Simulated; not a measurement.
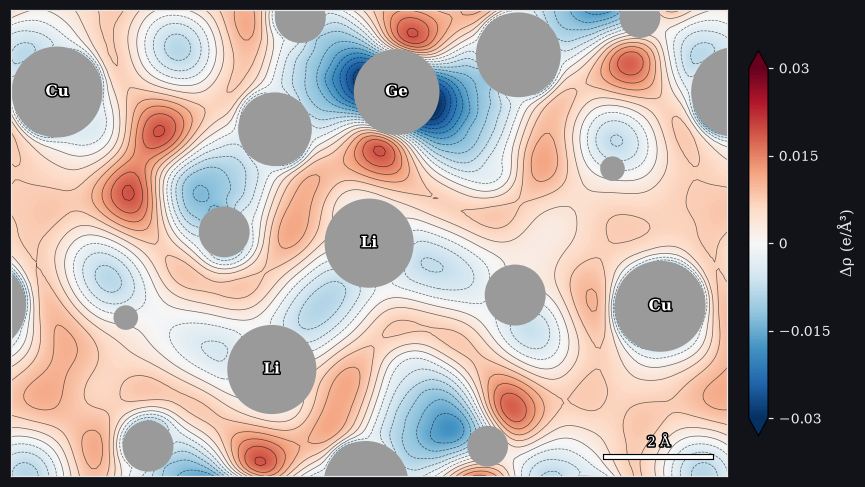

Li₂Cu₃Ge. Density of the crystal less the densities of its Li sublattice and of the rest (Cu and Ge), each computed alone with the atoms in place (the rest with spin, the Li sublattice without): a map on the (111) plane of the conventional cell, with grey discs over the atomic cores. Cores are masked to 0.8 Å (Li), 0.9 Å (Cu) and 0.8 Å (Ge).

Space group R-3m; the calculation finds a residual pressure of about −6 GPa at this fixed cell. The cell comes from a database of computed structures, not from a measurement.

These are results of DFT LDA, scalar-relativistic, plane waves, PAW, not measurements.

Core electrons are frozen (PAW), so the fields are smoothed inside the atomic spheres.

```
CELL_PARAMETERS angstrom
4.96746 0.00000 0.00000
-2.48373 4.30194 0.00000
0.00000 0.00000 11.84757
ATOMIC_POSITIONS crystal
Li 0.33333 0.66667 0.29307
Li 0.00000 0.00000 0.62640
Li 0.66667 0.33333 0.95974
Li 0.33333 0.66667 0.04026
Li 0.00000 0.00000 0.37360
Li 0.66667 0.33333 0.70693
Cu 0.83333 0.16667 0.16667
Cu 0.50000 0.50000 0.50000
Cu 0.16667 0.83333 0.83333
Cu 0.33333 0.16667 0.16667
Cu 0.00000 0.50000 0.50000
Cu 0.66667 0.83333 0.83333
Cu 0.83333 0.66667 0.16667
Cu 0.50000 0.00000 0.50000
Cu 0.16667 0.33333 0.83333
Ge 0.00000 0.00000 0.00000
Ge 0.66667 0.33333 0.33333
Ge 0.33333 0.66667 0.66667
```

What does the difference density show?

Over the whole cell, outside the masked cores, the largest gain, 0.019 e/Å³, lies 1.2 Å from a germanium nucleus and 1.8 Å from a lithium one, and the largest loss, 0.03 e/Å³, lies 0.9 Å from a germanium nucleus.
- About 0.2 e is rearranged for each Li atom.
- By Bader's partition Li carries +0.84 e, so it gives electrons to the rest. Among metals such charges hang on how the charge between the atoms is shared out.

How much energy binds the Li sublattice to the rest, with both frozen?

E(crystal) − E(Li sublattice) − E(rest) is −2.6 eV for each Li atom (negative: bound). The references are the frozen sublattices, not the elements, so this isn't a formation energy. A moment in a sublattice run without spin would make it less negative.

Run times: 56 s (whole crystal), 93 s (the rest) and 30 s (sublattice Li), on 2 threads of Arm Neoverse N1, with other jobs on the host.
